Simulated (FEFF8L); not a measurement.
# LaNi₂As₂: extended fine structure at the La K edge at several temperatures

LaNi₂As₂, tetragonal, space group I4/mmm (No. 139), with a = 4.111 Å and c = 10.036 Å. The EXAFS of the La atoms was computed with FEFF from the structure: scattering paths within 6.5 Å, amplitude factor 1. Left: the oscillations, weighted by k². Right: the size of their Fourier transform over k from 3 to 14.5 1/Å. The nearest neighbours are eight As at 3.22 Å, eight Ni at 3.24 Å, two As at 3.63 Å and four La at 4.11 Å.

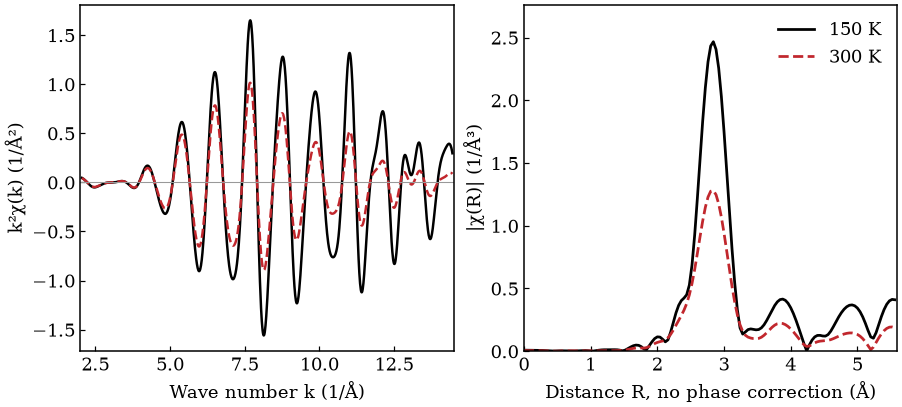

From 150 to 300 K the oscillations between 8 and 12 1/Å shrink to 49 % of their size, and the transform's peak at 2.83 Å, the highest at 150 K, to 52 %. The thermal motion of the atoms smears the distances, which damps the signal more the larger k is. Its size comes from a correlated Debye model with an assumed Debye temperature of 280 K, not from measured or computed vibrations. As all pairs share one Debye temperature, stiff bonds come out too soft and soft ones too stiff. One structure serves for all temperatures, so expansion and phase changes aren't included. The cell is a computed one, so distances may differ a little from measured ones.

Measured cost of the runs behind these results (FEFF8L, LaNi2As2, core hole full), all on 1 thread of Arm Neoverse N1, shared host:

| run | wall time |
| --- | --- |
| EXAFS paths | 24 s |
| EXAFS from stored paths | 0.17 s |

Each time is that of one step. Some steps read the files of earlier runs, which need not all be listed here.
